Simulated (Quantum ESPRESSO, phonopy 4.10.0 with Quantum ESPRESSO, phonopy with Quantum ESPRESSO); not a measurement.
## GdAl: vibrational entropy S against temperature, fitted and tested on a withheld row

System: GdAl, 1 Gd and 1 Al in the cell, space group Pm-3m. Cell as run: a = 3.582, b = 3.582, c = 3.582 Å, angles 90.0, 90.0, 90.0°, 2 atoms.

Method: DFT PBEsol, scalar-relativistic, plane waves, PseudoDojo norm-conserving, 4f in core pseudopotentials (phonopy 4.10.0 with Quantum ESPRESSO 7.5). Settings shared by all rows: cutoff 44 Ry, 4×4×4 k-mesh, Marzari-Vanderbilt occupations, smearing width 0.02 Ry, 2×2×2 supercell, displacement 0.02 Å, n displaced cells 2. The files freeze the 4f shell of Gd into the core, so its moment is left out. These are harmonic frequencies at zero temperature: anharmonic shifts and linewidths and thermal expansion are left out. Spin-orbit coupling is left out, which can matter for the heavy elements here. The 4f electrons are frozen in the core as for a trivalent ion, in files made for PBE, so their moments and any magnetic order are left out. The relaxation ran at 44 Ry, under the 52 Ry recommended for these files; the stress of so short a basis can leave the cell about one per cent too small.

Harmonic thermodynamic functions per atom, summed over the density of states scaled to three modes an atom; melting is ignored.

Computed values, one withheld:

```csv
temperature (K),vibrational entropy S (J/mol-atom/K)
0,0.00
50,5.63
100,14.28
200,27.74
300,36.99
400,43.85
500,49.26
600,53.73
700,57.52
800,60.82
900,63.74
1000,?
```

Q: What vibrational entropy S should the row at temperature = 1000 K hold? Fit a suitable law to the other rows.

**Law.** At high temperature the harmonic entropy is S = 3R [ln(T/θ₀) + 1] + b/T², with kθ₀ the geometric mean of ħω, so S − 3R ln T is a straight line in 1/T² (3R = 24.943 J/(mol K), T in K). Only rows from 300 K up are used. In symbols, S − 3R ln T = c0 + c1 (10⁴/T²), with vibrational entropy S in J/mol-atom/K.

**Fit.** Least squares on 7 rows: the means are 0.0413953 for 10⁴/T² and -105.743 for S − 3R ln T; the sums about the means are Sxx = 0.00744136 and Sxy = 0.0495072. So c1 = Sxy/Sxx = 6.653 and c0 = -105.743 − c1 × 0.0413953 = -106.019.

```csv
temperature (K),10⁴/T²,S − 3R ln T,computed,fit,computed − fit
300,0.11111,-105.2817,36.99,36.992,-0.002
400,0.0625,-105.5975,43.85,43.844,0.006
500,0.04,-105.7535,49.26,49.261,-0.001
600,0.027778,-105.8312,53.73,53.727,0.003
700,0.020408,-105.8862,57.52,57.523,-0.003
800,0.015625,-105.9169,60.82,60.822,-0.002
900,0.012346,-105.9349,63.74,63.738,0.002
```

The intercept is 3R (1 − ln θ₀), so θ₀ = exp(1 − c0/3R) = 191 K, or 133 cm⁻¹.

**Prediction.** At temperature = 1000 K, 10⁴/T² = 0.01, the fit gives S − 3R ln T = -105.9525, so the law predicts 66.350 J/mol-atom/K. The computed value is 66.35 J/mol-atom/K, within one unit of its last digit of the prediction. The row lies beyond the fitted rows, so this is an extrapolation.

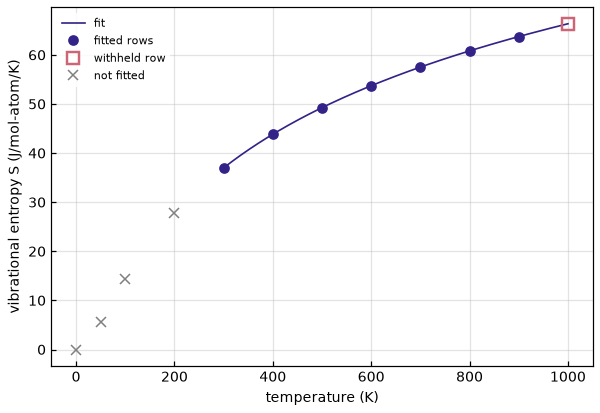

The rows, the fitted law and the withheld row.

[Host names and launcher messages were left out of these logs when they were recorded.]

[Logs are printed without paths, hosts, clocks, repeated set-up lines and the standing remarks that a program may print on its own settings, such as how far it seeks lower states.]

[Hosts, paths, dates, database ids (printed as entryN), source tags and the programs' standing remarks are cut or masked in the printed files.]
